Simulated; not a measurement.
**TiH₄Se₄: a spread of methods and bases**

Aim: run TiH₄Se₄ under a spread of inputs, and see what each costs and gives.

Method: the settings change from run to run; program: unnamed code, Gaussian basis.

**1. The molecule**

An earlier PBE0-D4 in a triple-zeta def2 set relaxation fixed the geometry.

SMILES `[SeH][Ti]([SeH])([SeH])[SeH]`, 9 atoms, charge 0, spin multiplicity 1.

Atoms are counted from 1 here; the program's logs count them from 0.

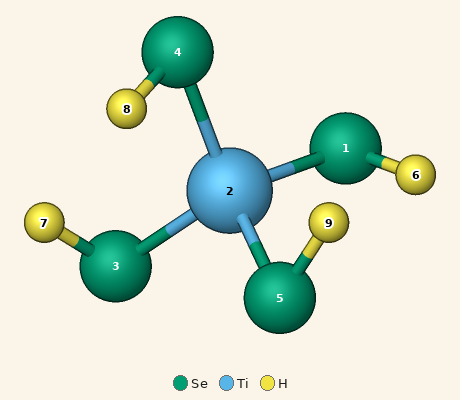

The structure; selenium teal, titanium blue, hydrogen yellow; atoms are numbered from 1 in the order of the file.

Geometry (Å):

```csv
atom,x (Å),y (Å),z (Å)
Se1,-0.49058,1.35140,-2.19105
Ti2,0.20008,0.09364,-0.27057
Se3,2.54425,-0.29613,-0.58610
Se4,-1.12441,-1.91492,-0.24301
Se5,-0.02413,1.29319,1.80296
H6,-1.33001,2.19689,-1.32470
H7,2.38669,-1.65197,-0.03175
H8,-0.59321,-2.18519,1.10721
H9,-1.48019,1.06690,1.72002
```

**2. B97M-V/aug-pcseg-2**

Set apart from the defaults: multiplicity 3, atoms shaken by 0.03 Å, high accuracy.

Input file in.yaml:

```yaml
crystal:
  periodic: [false, false, false]
  atoms:
    - {symbol: Se, position_ang: [-0.488114, 1.401085, -2.249595]}
    - {symbol: Ti, position_ang: [0.200193, 0.088550, -0.315511]}
    - {symbol: Se, position_ang: [2.552993, -0.268378, -0.607150]}
    - {symbol: Se, position_ang: [-1.073719, -1.875439, -0.292447]}
    - {symbol: Se, position_ang: [-0.042970, 1.300113, 1.808445]}
    - {symbol: H, position_ang: [-1.335722, 2.217112, -1.289554]}
    - {symbol: H, position_ang: [2.397259, -1.555655, -0.004980]}
    - {symbol: H, position_ang: [-0.563918, -2.140636, 1.080276]}
    - {symbol: H, position_ang: [-1.505070, 1.072413, 1.740011]}
basis:
  gaussian: {orbitals: aug-pcseg-2}
magnetization: {spin_polarized: true, initial_magnetization: 2}
hamiltonian: {xc: {name: B97M-V}}
accuracy: high
output: {forces: true}
```

Command:

```bash
$ dft run in.yaml --threads 2 --pin off --events-out ev --progress --plain --max-ram 32768MiB --backend cuda --devices 0, --max-vram 18GiB
```

Log:

```text
Functional definition: B97M-V
  name "B97M-V"
  cite "Mardirossian & Head-Gordon, J. Chem. Phys. 142, 074111 (2015) doi:10.1063/1.4907719"
  cite "Becke, J. Chem. Phys. 107, 8554 (1997) doi:10.1063/1.475007"
  cite "Vydrov & Van Voorhis, J. Chem. Phys. 133, 244103 (2010) doi:10.1063/1.3521275"
  # Of w^i u^j: cxij and so on, Table III.
  parameter cx00 = 1.000
  parameter cx01 = 1.308
  parameter cx02 = 1.901
  parameter cx10 = 0.416
  parameter cx11 = 3.070
  parameter css00 = 1.000
  parameter css02 = -1.855
  parameter css10 = -5.668
  parameter css32 = -20.497
  parameter css42 = -20.364
  parameter cos00 = 1.000
  parameter cos01 = 1.573
  parameter cos03 = -6.298
  parameter cos10 = 2.535
  parameter cos32 = -6.427
  parameter b = 6.0
  parameter c = 0.01
  gx(w, u) = cx00 + cx01*u + cx02*u^2 + (cx10 + cx11*u)*w
  gss(w, u) = css00 + css02*u^2 + css10*w + (css32*w^3 + css42*w^4)*u^2
  gos(w, u) = cos00 + cos01*u + cos03*u^3 + cos10*w + cos32*w^3*u^2
  exchange = spin_sum(e_x_unif_s*gx(b97_w, b97_u_x))
  correlation = spin_sum(e_c_pw_mod_same_spin*gss(b97_w, b97_u_same))
      + integral(e_c_pw_mod_opposite_spin*gos(b97_w_opposite, b97_u_opposite)) + vv10(b, c)
6121 factors; integrals over basis functions are off by at most 4.7e-9 eV
mean field evaluation 1: about -284502.2128 eV, gradient 9.1e1 eV
mean field evaluation 2: about -284411.7471 eV, gradient 1.4e2 eV
mean field evaluation 4: about -284517.9592 eV, gradient 4.2e1 eV
mean field evaluation 8: about -284529.2340 eV, gradient 1.3e1 eV
mean field evaluation 16: about -284530.8155 eV, gradient 3.3e-1 eV
mean field evaluation 32: about -284530.0516 eV, gradient 9.7e0 eV
mean field evaluation 64: about -284530.7586 eV, gradient 4.4e-1 eV
mean field evaluation 96: about -284530.0789 eV, gradient 8.2e-1 eV
mean field evaluation 128: about -284530.5644 eV, gradient 1.7e0 eV
mean field -284530.81597110 eV, -10456.3146250241 hartree, gradient 2.5e-8 eV, S^2 2.008686; 10 other end points of the search recorded, 0 dependent functions left out
the calculation of the forces begins
reference -284530.81598611 eV, -10456.3146255756 hartree; 82, 80 occupied and 327, 329 virtual orbitals, 6121 factors
Total energy: -284530.81598611 eV, -10456.3146255756 hartree
Atom 0 at    -0.488114     1.401085    -2.249595 Å, force    -0.584747     0.943204     0.065188 eV/Å
Atom 1 at     0.200193     0.088550    -0.315511 Å, force     0.383867     0.607321    -0.023185 eV/Å
Atom 2 at     2.552993    -0.268378    -0.607150 Å, force     1.091263     0.731402    -0.627028 eV/Å
Atom 3 at    -1.073719    -1.875439    -0.292447 Å, force    -1.185907    -1.608074     0.319297 eV/Å
Atom 4 at    -0.042970     1.300113     1.808445 Å, force    -0.304783     0.369646     0.955463 eV/Å
Atom 5 at    -1.335722     2.217112    -1.289554 Å, force     0.274917    -0.355226    -0.701461 eV/Å
Atom 6 at     2.397259    -1.555655    -0.004980 Å, force     0.058917    -0.916498     0.455118 eV/Å
Atom 7 at    -0.563918    -2.140636     1.080276 Å, force     0.133080    -0.050331    -0.346084 eV/Å
Atom 8 at    -1.505070     1.072413     1.740011 Å, force     0.133394     0.278555    -0.097309 eV/Å
Dipole moment:    -0.179231     0.003744     0.225888 e Å
```

Wall time 3.6 min (1 × H100 (card shared with other runs) with 2 threads of AMD EPYC 7R13, shared host); peak host memory 3.1 GiB.

Largest force 2.023 eV/Å, dipole 1.39 D, ⟨S²⟩ 2.009.

**3. B3LYP5/def2-TZVPD**

Options: a point charge of 0.50 e beside it, high accuracy.

Input file in.yaml:

```yaml
crystal:
  periodic: [false, false, false]
  atoms:
    - {symbol: Se, position_ang: [-0.490577, 1.351396, -2.191050]}
    - {symbol: Ti, position_ang: [0.200078, 0.093636, -0.270568]}
    - {symbol: Se, position_ang: [2.544246, -0.296127, -0.586101]}
    - {symbol: Se, position_ang: [-1.124405, -1.914921, -0.243008]}
    - {symbol: Se, position_ang: [-0.024125, 1.293187, 1.802956]}
    - {symbol: H, position_ang: [-1.330005, 2.196891, -1.324704]}
    - {symbol: H, position_ang: [2.386689, -1.651973, -0.031755]}
    - {symbol: H, position_ang: [-0.593211, -2.185185, 1.107211]}
    - {symbol: H, position_ang: [-1.480190, 1.066898, 1.720022]}
basis:
  gaussian: {orbitals: def2-TZVPD, point_charges: [{charge: 0.50, position_ang: [7.328, 0.413, 0.075]}]}
hamiltonian: {xc: {name: B3LYP5}}
accuracy: high
```

The command is unchanged.

Log:

```text
Functional definition: B3LYP5
  name "B3LYP5"
  cite "Stephens, Devlin, Chabalowski & Frisch, J. Phys. Chem. 98, 11623 (1994) doi:10.1021/j100096a001"
  cite "Becke, Phys. Rev. A 38, 3098 (1988) doi:10.1103/PhysRevA.38.3098"
  cite "Lee, Yang & Parr, Phys. Rev. B 37, 785 (1988) doi:10.1103/PhysRevB.37.785"
  cite "Vosko, Wilk & Nusair, Can. J. Phys. 58, 1200 (1980) doi:10.1139/p80-159"
  parameter a0 = 0.2
  parameter ax = 0.72
  parameter ac = 0.81
  exchange = (1 - a0 - ax)*slater_x + ax*b88_x + a0*exact_x
  correlation = (1 - ac)*vwn5_c + ac*lyp_c
4834 factors; integrals over basis functions are off by at most 9.9e-9 eV
mean field evaluation 1: about -284565.8665 eV, gradient 4.7e1 eV
mean field evaluation 2: about -284540.4475 eV, gradient 1.0e2 eV
mean field evaluation 4: about -284568.1533 eV, gradient 3.3e1 eV
mean field evaluation 8: about -284570.2633 eV, gradient 3.6e-1 eV
mean field evaluation 16: about -284570.3533 eV, gradient 1.9e-3 eV
mean field -284570.35332266 eV, -10457.7675958946 hartree, gradient 6.8e-8 eV, S^2 0.000000; 0 other end points of the search recorded, 0 dependent functions left out
reference -284570.35337137 eV, -10457.7675976846 hartree; 81, 81 occupied and 231, 231 virtual orbitals, 4834 factors
Total energy: -284570.35337137 eV, -10457.7675976846 hartree
```

Run time: 13 s. Hardware: 1 × H100 (card shared with other runs) with 2 threads of AMD EPYC 7R13, shared host; peak host memory 1.4 GiB.

**4. revPBE0/cc-pVTZ-DK**

Set apart from the defaults: charge -1, multiplicity 2, atoms shaken by 0.15 Å, density fitting with def2-universal-jkfit, a point charge of 1.00 e beside it, D4 dispersion.

Input file in.yaml:

```yaml
crystal:
  periodic: [false, false, false]
  atoms:
    - {symbol: Se, position_ang: [-0.278874, 1.295954, -2.186495]}
    - {symbol: Ti, position_ang: [0.314034, 0.396972, -0.146415]}
    - {symbol: Se, position_ang: [2.526425, -0.436675, -0.779468]}
    - {symbol: Se, position_ang: [-1.270385, -1.776199, -0.360630]}
    - {symbol: Se, position_ang: [0.060113, 1.159938, 1.623333]}
    - {symbol: H, position_ang: [-1.570643, 2.301120, -1.601631]}
    - {symbol: H, position_ang: [2.142436, -1.583564, 0.090169]}
    - {symbol: H, position_ang: [-0.633123, -2.063939, 1.013375]}
    - {symbol: H, position_ang: [-1.640404, 1.255735, 1.591444]}
basis:
  gaussian: {orbitals: cc-pVTZ-DK, fitting: {mean_field: def2-universal-jkfit}, point_charges: [{charge: 1.00, position_ang: [7.021, 0.951, 0.104]}]}
total_charge: -1
magnetization: {spin_polarized: true, initial_magnetization: 1}
hamiltonian: {xc: {name: revPBE0}, dispersion: d4}
```

The command is unchanged.

Log:

```text
Functional definition: revPBE0
  name "revPBE0"
  cite "Zhang & Yang, Phys. Rev. Lett. 80, 890 (1998) doi:10.1103/PhysRevLett.80.890"
  cite "Adamo & Barone, J. Chem. Phys. 110, 6158 (1999) doi:10.1063/1.478522"
  cite "Perdew, Burke & Ernzerhof, Phys. Rev. Lett. 77, 3865 (1996) doi:10.1103/PhysRevLett.77.3865"
  parameter a = 0.25
  parameter kappa = 1.245
  parameter beta = 0.06672455060314922
  exchange = (1 - a)*pbe_x(kappa = kappa, mu = beta*pi^2/3) + a*exact_x
  correlation = pbe_c(beta = beta)
1400 factors; integrals over basis functions are off by at most 1.2e0 eV
mean field evaluation 1: about -287765.5417 eV, gradient 2.8e1 eV
mean field evaluation 2: about -287746.0757 eV, gradient 6.4e1 eV
mean field evaluation 4: about -287768.3296 eV, gradient 6.4e0 eV
mean field evaluation 8: about -287768.5296 eV, gradient 2.1e-1 eV
mean field evaluation 16: about -287768.5308 eV, gradient 7.1e-3 eV
mean field evaluation 32: about -287768.1886 eV, gradient 5.4e0 eV
mean field -287768.53078082 eV, -10575.2984496791 hartree, gradient 2.0e-5 eV, S^2 0.767464; 6 other end points of the search recorded, 0 dependent functions left out
reference -287768.53083820 eV, -10575.2984517879 hartree; 82, 81 occupied and 214, 215 virtual orbitals, 1400 factors
Total energy: -287769.52813814 eV, -10575.3351018848 hartree
Relativity: scalar
```

It took 18 s on 1 × H100 (card shared with other runs) with 2 threads of AMD EPYC 7R13, shared host; peak host memory 0.86 GiB.

⟨S²⟩ 0.767.

**5. B3LYP5/STO-3G**

This run has atoms shaken by 0.08 Å.

Input file in.yaml:

```yaml
crystal:
  periodic: [false, false, false]
  atoms:
    - {symbol: Se, position_ang: [-0.576311, 1.388338, -2.022251]}
    - {symbol: Ti, position_ang: [0.297958, 0.096822, -0.275668]}
    - {symbol: Se, position_ang: [2.565625, -0.275752, -0.625017]}
    - {symbol: Se, position_ang: [-1.023848, -1.938454, -0.241124]}
    - {symbol: Se, position_ang: [0.020573, 1.230783, 1.815338]}
    - {symbol: H, position_ang: [-1.307873, 2.112852, -1.345640]}
    - {symbol: H, position_ang: [2.393143, -1.604354, -0.039406]}
    - {symbol: H, position_ang: [-0.700009, -2.253705, 1.156470]}
    - {symbol: H, position_ang: [-1.561874, 0.960310, 1.716127]}
basis:
  gaussian: {orbitals: STO-3G}
hamiltonian: {xc: {name: B3LYP5}}
output: {forces: true}
```

Command:

```bash
$ dft run in.yaml --threads 2 --pin off --events-out ev --progress --plain --max-ram 32768MiB --backend cpu
```

Log:

```text
Functional definition: B3LYP5
  name "B3LYP5"
  cite "Stephens, Devlin, Chabalowski & Frisch, J. Phys. Chem. 98, 11623 (1994) doi:10.1021/j100096a001"
  cite "Becke, Phys. Rev. A 38, 3098 (1988) doi:10.1103/PhysRevA.38.3098"
  cite "Lee, Yang & Parr, Phys. Rev. B 37, 785 (1988) doi:10.1103/PhysRevB.37.785"
  cite "Vosko, Wilk & Nusair, Can. J. Phys. 58, 1200 (1980) doi:10.1139/p80-159"
  parameter a0 = 0.2
  parameter ax = 0.72
  parameter ac = 0.81
  exchange = (1 - a0 - ax)*slater_x + ax*b88_x + a0*exact_x
  correlation = (1 - ac)*vwn5_c + ac*lyp_c
1032 factors; integrals over basis functions are off by at most 1.1e-4 eV
mean field evaluation 1: about -281418.3787 eV, gradient 3.4e1 eV
mean field evaluation 2: about -281318.1768 eV, gradient 2.0e2 eV
mean field evaluation 4: about -281423.3323 eV, gradient 3.3e0 eV
mean field evaluation 8: about -281423.3559 eV, gradient 9.9e-3 eV
mean field -281423.35592110 eV, -10342.1175744985 hartree, gradient 4.9e-5 eV, S^2 0.000000; 0 other end points of the search recorded, 0 dependent functions left out
the calculation of the forces begins
reference -281423.35616972 eV, -10342.1175836353 hartree; 81, 81 occupied and 13, 13 virtual orbitals, 1032 factors
Total energy: -281423.35616972 eV, -10342.1175836353 hartree
Atom 0 at    -0.576311     1.388338    -2.022251 Å, force     5.561139    -5.242975    -5.669292 eV/Å
Atom 1 at     0.297958     0.096822    -0.275668 Å, force    -1.258223    -0.454552     0.923589 eV/Å
Atom 2 at     2.565625    -0.275752    -0.625017 Å, force     0.614763    -0.058708    -0.156371 eV/Å
Atom 3 at    -1.023848    -1.938454    -0.241124 Å, force     0.506026     0.647452     0.140486 eV/Å
Atom 4 at     0.020573     1.230783     1.815338 Å, force    -2.504408    -0.754255    -0.633082 eV/Å
Atom 5 at    -1.307873     2.112852    -1.345640 Å, force    -5.625593     5.554645     5.221403 eV/Å
Atom 6 at     2.393143    -1.604354    -0.039406 Å, force     0.148055    -0.166334     0.048148 eV/Å
Atom 7 at    -0.700009    -2.253705     1.156470 Å, force     0.019197    -0.017734    -0.096695 eV/Å
Atom 8 at    -1.561874     0.960310     1.716127 Å, force     2.539043     0.492460     0.221815 eV/Å
Dipole moment:    -0.144354    -0.099061     0.357473 e Å
```

Run time: 3.9 s. Hardware: 2 threads of AMD EPYC 7R13, shared host; peak memory 0.34 GiB.

Largest force 9.516 eV/Å, dipole 1.91 D.

**6. B97/STO-3G**

Set apart from the defaults: density fitting with def2-universal-jkfit.

Input file in.yaml:

```yaml
crystal:
  periodic: [false, false, false]
  atoms:
    - {symbol: Se, position_ang: [-0.490577, 1.351396, -2.191050]}
    - {symbol: Ti, position_ang: [0.200078, 0.093636, -0.270568]}
    - {symbol: Se, position_ang: [2.544246, -0.296127, -0.586101]}
    - {symbol: Se, position_ang: [-1.124405, -1.914921, -0.243008]}
    - {symbol: Se, position_ang: [-0.024125, 1.293187, 1.802956]}
    - {symbol: H, position_ang: [-1.330005, 2.196891, -1.324704]}
    - {symbol: H, position_ang: [2.386689, -1.651973, -0.031755]}
    - {symbol: H, position_ang: [-0.593211, -2.185185, 1.107211]}
    - {symbol: H, position_ang: [-1.480190, 1.066898, 1.720022]}
basis:
  gaussian: {orbitals: STO-3G, fitting: {mean_field: def2-universal-jkfit}}
hamiltonian: {xc: {name: B97}}
output: {forces: true}
```

The command is unchanged.

Log:

```text
Functional definition: B97
  name "B97"
  cite "Becke, J. Chem. Phys. 107, 8554 (1997) doi:10.1063/1.475007"
  parameter cx = 0.1943
  parameter cx0 = 0.8094
  parameter cx1 = 0.5073
  parameter cx2 = 0.7481
  parameter css0 = 0.1737
  parameter css1 = 2.3487
  parameter css2 = -2.4868
  parameter cos0 = 0.9454
  parameter cos1 = 0.7471
  parameter cos2 = -4.5961
  exchange = spin_sum(e_x_unif_s*poly(b97_u_x, cx0, cx1, cx2)) + cx*exact_x
  correlation = spin_sum(e_c_pw_same_spin*poly(b97_u_same, css0, css1, css2))
      + integral(e_c_pw_opposite_spin*poly(b97_u_opposite, cos0, cos1, cos2))
1400 factors; integrals over basis functions are off by at most 1.8e-2 eV
mean field evaluation 1: about -281425.2405 eV, gradient 3.5e1 eV
mean field evaluation 2: about -281307.7672 eV, gradient 2.2e2 eV
mean field evaluation 4: about -281430.4808 eV, gradient 3.7e0 eV
mean field evaluation 8: about -281430.5394 eV, gradient 1.1e-2 eV
mean field -281430.53941167 eV, -10342.3815629079 hartree, gradient 6.1e-5 eV, S^2 0.000000; 0 other end points of the search recorded, 0 dependent functions left out
the calculation of the forces begins
reference -281430.53942875 eV, -10342.3815635355 hartree; 81, 81 occupied and 13, 13 virtual orbitals, 1400 factors
Total energy: -281430.53942875 eV, -10342.3815635355 hartree
Atom 0 at    -0.490577     1.351396    -2.191050 Å, force    -0.011708    -0.065988     0.669258 eV/Å
Atom 1 at     0.200078     0.093636    -0.270568 Å, force     0.256409     0.136495    -0.347469 eV/Å
Atom 2 at     2.544246    -0.296127    -0.586101 Å, force    -0.598825    -0.255675     0.164785 eV/Å
Atom 3 at    -1.124405    -1.914921    -0.243008 Å, force     0.505644     0.496137     0.354357 eV/Å
Atom 4 at    -0.024125     1.293187     1.802956 Å, force    -0.325130    -0.404673    -0.596764 eV/Å
Atom 5 at    -1.330005     2.196891    -1.324704 Å, force     0.019198    -0.015791    -0.210375 eV/Å
Atom 6 at     2.386689    -1.651973    -0.031755 Å, force     0.167544     0.115303    -0.050768 eV/Å
Atom 7 at    -0.593211    -2.185185     1.107211 Å, force    -0.152721    -0.136454    -0.149318 eV/Å
Atom 8 at    -1.480190     1.066898     1.720022 Å, force     0.139588     0.130646     0.166296 eV/Å
Dipole moment:    -0.240678    -0.125461     0.333175 e Å
```

Run time: 6.5 s. Hardware: 2 threads of AMD EPYC 7R13, shared host; peak memory 0.49 GiB.

Largest force 0.792 eV/Å, dipole 2.06 D.

**7. SVWN5/def2-TZVPD**

This run has unrestricted orbitals, atoms shaken by 0.15 Å, the search for lower states set to full.

Input file in.yaml:

```yaml
crystal:
  periodic: [false, false, false]
  atoms:
    - {symbol: Se, position_ang: [-0.585953, 1.228080, -2.186460]}
    - {symbol: Ti, position_ang: [-0.032068, 0.394253, -0.261431]}
    - {symbol: Se, position_ang: [2.290356, -0.071764, -0.545902]}
    - {symbol: Se, position_ang: [-1.038979, -1.924900, -0.131492]}
    - {symbol: Se, position_ang: [0.180383, 1.365604, 1.628050]}
    - {symbol: H, position_ang: [-1.269724, 2.223619, -1.164738]}
    - {symbol: H, position_ang: [2.485090, -1.627406, -0.125580]}
    - {symbol: H, position_ang: [-0.331315, -2.277783, 1.021175]}
    - {symbol: H, position_ang: [-1.476961, 1.279228, 1.571603]}
basis:
  gaussian: {orbitals: def2-TZVPD}
magnetization: {spin_polarized: true, initial_magnetization: 0}
hamiltonian: {xc: {name: SVWN5}}
scf: {lower_state_search: full}
```

Command:

```bash
$ dft run in.yaml --threads 2 --pin off --events-out ev --progress --plain --max-ram 32768MiB --backend cuda --devices 0, --max-vram 18GiB
```

Log:

```text
Functional definition: SVWN5
  name "SVWN5"
  cite "Dirac, Proc. Camb. Phil. Soc. 26, 376 (1930) doi:10.1017/S0305004100016108"
  cite "Slater, Phys. Rev. 81, 385 (1951) doi:10.1103/PhysRev.81.385"
  cite "Vosko, Wilk & Nusair, Can. J. Phys. 58, 1200 (1980) doi:10.1139/p80-159"
  exchange = slater_x
  correlation = vwn5_c
2322 factors; their error is unknown
mean field evaluation 1: about -284087.9605 eV, gradient 1.6e2 eV
mean field evaluation 2: about -283223.1805 eV, gradient 3.1e2 eV
mean field evaluation 4: about -284058.5014 eV, gradient 1.2e2 eV
mean field evaluation 8: about -284155.6121 eV, gradient 9.4e0 eV
mean field evaluation 16: about -284156.0323 eV, gradient 1.1e-1 eV
mean field evaluation 32: about -284155.3526 eV, gradient 2.6e0 eV
mean field evaluation 64: about -284133.8848 eV, gradient 4.8e1 eV
mean field evaluation 96: about -284102.6455 eV, gradient 2.2e2 eV
mean field evaluation 128: about -284155.9744 eV, gradient 4.7e0 eV
mean field -284156.03230299 eV, -10442.5415792584 hartree, gradient 1.2e-5 eV, S^2 0.000000; 6 other end points of the search recorded, 0 dependent functions left out
reference -284156.03238625 eV, -10442.5415823183 hartree; 81, 81 occupied and 231, 231 virtual orbitals, 2322 factors
Total energy: -284156.03238625 eV, -10442.5415823183 hartree
```

Run time: 31 s. Hardware: 1 × H100 (card shared with other runs) with 2 threads of AMD EPYC 7R13, shared host; peak host memory 1 GiB.

⟨S²⟩ 0.000.

[end of part 1 of 2]
